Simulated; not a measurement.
# Heat capacity of AlRh from its phonons

AlRh (space group Pm3̄m, No. 221), a = 2.972 Å. The phonons behind the curve were computed with PBEsol by density-functional perturbation theory on 4 × 4 × 4 wavevectors (a plane-wave cutoff of 420 eV and 16 × 16 × 16 k-points), at the computed lattice constants.

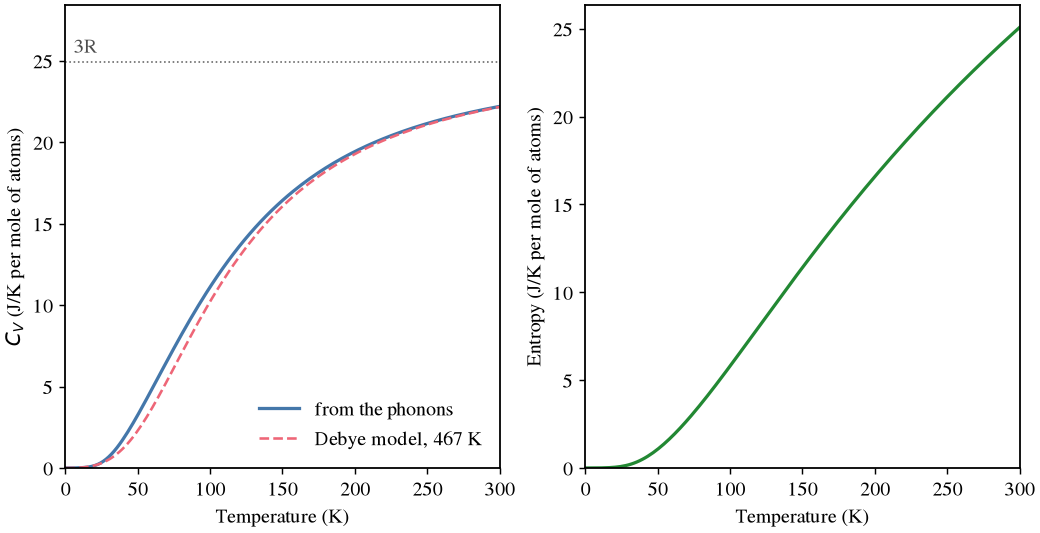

At 300 K the heat capacity is 22.2 J/K per mole of atoms, 89 % of the classical 3R = 24.9. It passes half of the classical value at 110 K. The highest phonon frequency is 406 cm⁻¹, which corresponds to 584 K: far below that temperature the stiffest modes are hardly excited. The dashed line is a Debye model with 467 K, taken from the second moment of the spectrum. It departs most near 68 K, where it is 1.2 J/K lower than the sum over the computed modes. The vibrational entropy at 300 K is 25.1 J/K per mole of atoms. The calculation is harmonic and at constant volume, so a measured heat capacity at constant pressure lies somewhat higher at high temperature.

The structure is taken as given: this run doesn't tell whether it is the form that the compound takes at room conditions.

The run (DFPT phonons, PBEsol, AlRh, 2 atoms, k-mesh 16×16×16, cutoff 420 eV, q-mesh 4×4×4) took 4.4 min on 4 threads of Arm Neoverse V1, shared host.
